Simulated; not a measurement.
# KTiS₂: which moments are parallel?

KTiS₂ (space group R3̄m, No. 166). Collinear spins, LDA+U. Red arrows stand for moments up, blue ones for moments down; the arrows' direction in space is only a way to draw them. Other atoms are drawn small. Thin lines mark a cell that repeats in the calculation.

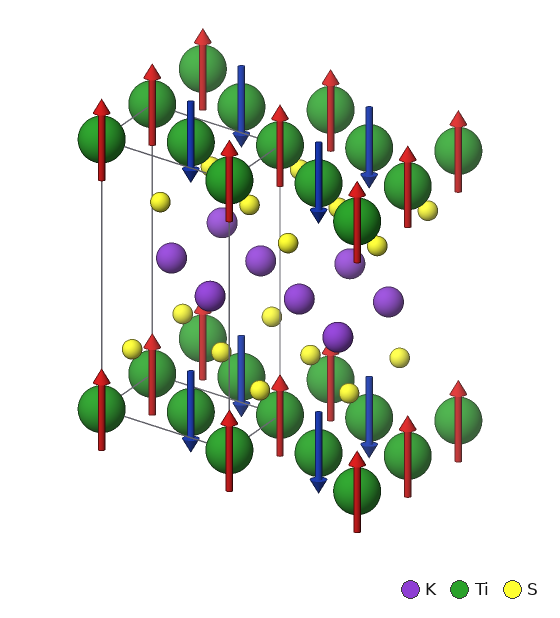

The Ti atoms carry 0.72 μB each, as the program attributes them to the atoms. Counted once each, as many moments point up as down, so the order is antiferromagnetic; the picture shows some atoms more than once. Seen from any one Ti atom, of the 6 Ti at 3.66 Å, 2 are parallel and 4 antiparallel; of the 6 Ti at 6.34 Å, 2 are parallel and 4 antiparallel. One run doesn't tell whether another order has a lower energy.

The run (SCF, LDA+U, spin-polarised, KTiS2, 8 atoms, k-mesh 10×10×5, cutoff 420 eV) took 1.8 min on 2 threads of Arm Neoverse N1, shared host.
